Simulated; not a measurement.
# Ta_Si in Si₃N₄: formation energy and charge states

Ta on a Si site (Ta_Si) in Si₃N₄ (P6₃/m), in a supercell of 126 atoms, by PBEsol. Formation energies are given with chemical potentials of the pure elements. For Si that is the Si-rich limit. Other conditions shift all charge states alike, by an amount that depends on the compounds of Ta too. Each straight piece belongs to one charge state, whose charge is the slope; dots mark the transition levels.

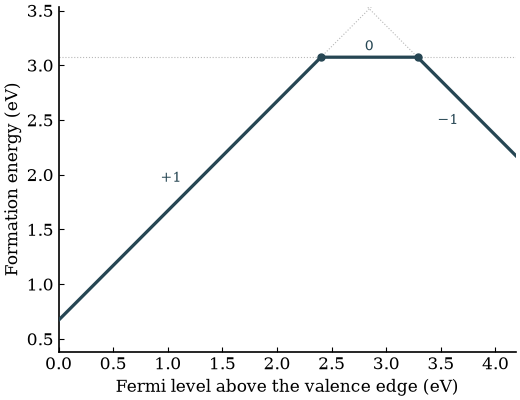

As the Fermi level rises through the gap, the lowest state goes +1 → 0 → −1. The transition levels are ε(+1/0) = 2.40 eV and ε(0/−1) = 3.29 eV above the valence edge.

| charge state | formation energy at the valence edge (eV) | at the conduction edge (eV) |
| --- | --- | --- |
| +1 | 0.67 | 4.86 |
| 0 | 3.07 | 3.07 |
| −1 | 6.36 | 2.17 |

Charge states from +1 to −1 were run. The corrections for finite cell size reach 0.38 eV. PBEsol gives a gap of 4.19 eV, probably less than the measured one, and it can misplace deep levels by an eV or more. The chemical potential of Ta is that of the pure element; where a compound with the host's elements holds it more firmly, the true limit is lower, which raises all these energies alike and leaves the levels alone.

Values given without a source come from calculations.

Wall times in the study that this comes from, which may hold more runs than are used here, all on 4 threads of Arm Neoverse V1, shared host:

| run | level | formula | atoms | charge | k-mesh | cutoff | runs | wall time |
| --- | --- | --- | --- | --- | --- | --- | --- | --- |
| relaxation of atoms | PBEsol | TaSi53N72 | 126 | -1 | 1×1×1 | 420 eV | 1 | 6.6 min |
| relaxation of atoms | PBEsol, spin-polarised | TaSi53N72 | 126 | 0 | 1×1×1 | 420 eV | 1 | 8 min |
| relaxation of atoms | PBEsol | TaSi53N72 | 126 | +1 | 1×1×1 | 420 eV | 1 | 3.1 min |
| relaxation of atoms | PBEsol, spin-polarised | TaSi53N72 | 126 | -1 | 1×1×1 | 420 eV | 1 | 9.3 min |
| relaxation of atoms | PBEsol | Si3N4 | 42 | 0 | 1×1×3 | 420 eV | 1 | 11 s |
| SCF and bands | PBEsol | Si3N4 | 14 | 0 | 4×4×9 | 420 eV | 2 | 12 s each |
| SCF, from a saved state | PBEsol | TaSi53N72 | 126 | -1 | 2×2×2 | 420 eV | 1 | 3.6 min |
| SCF, from a saved state | PBEsol, spin-polarised | TaSi53N72 | 126 | 0 | 2×2×2 | 420 eV | 3 | 8.9 to 9.1 min each |
| SCF and fields at the nuclei, from a saved state | PBEsol, spin-polarised | TaSi53N72 | 126 | 0 | 2×2×2 | 420 eV | 1 | 7.7 min |
| SCF, from a saved state | PBEsol | TaSi53N72 | 126 | +1 | 2×2×2 | 420 eV | 1 | 3.5 min |
| SCF and fields at the nuclei, from a saved state | PBEsol, spin-polarised | TaSi53N72 | 126 | -1 | 2×2×2 | 420 eV | 1 | 8.7 min |
| SCF | PBEsol | Si3N4 | 42 | 0 | 2×2×6 | 420 eV | 1 | 17 s |
| place-levels (post-processing) | PBEsol | TaSi53N72 | 126 | 0 | – | – | 1 | 0.71 s |

Each time is that of one step. Some steps read the files of earlier runs, which need not all be listed here.
